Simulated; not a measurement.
# Na interstitial in Na₂WO₄: how the atoms around it move

A Na interstitial in Na₂WO₄, a crystal with space group Fd3̄m: neutral, in a supercell of 57 atoms whose total spin moment was set to 1 μB. The atoms were relaxed with PBEsol.

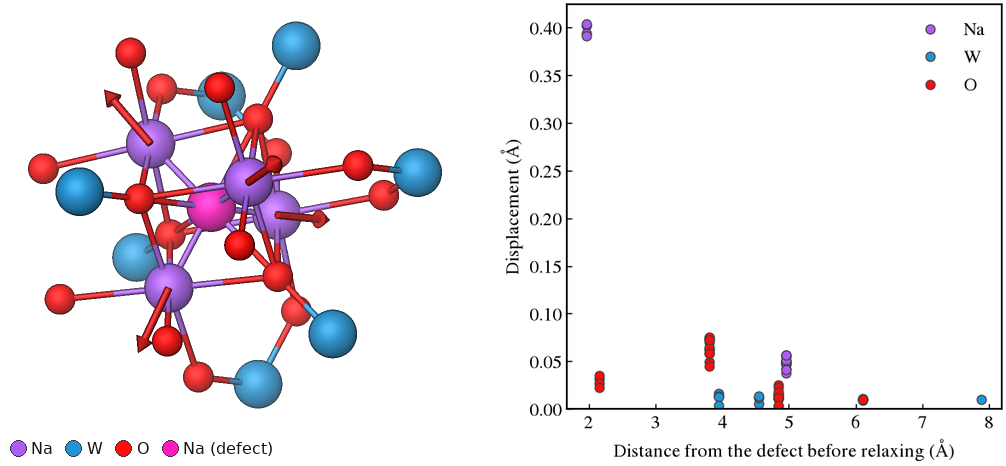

Left: the surroundings of the defect before relaxing, with arrows 4 times as long as the displacements. Right: how far each other atom moves.

The nearest neighbours of the Na atom are four Na and four O. Some of them move toward it and others away: Na from 1.97 Å to 2.37 Å; O from 2.16 Å to 2.13–2.14 Å. The largest displacement of another atom is 0.40 Å; beyond 4.6 Å, half the shortest distance between a defect and its periodic image, no atom moves by more than 0.06 Å.

Cost of the run (relaxation of atoms, PBEsol, spin-polarised, Na17W8O32, 57 atoms, k-mesh 1×1×1, cutoff 420 eV): 5.7 min of wall time on 4 threads of Arm Neoverse V1, shared host.
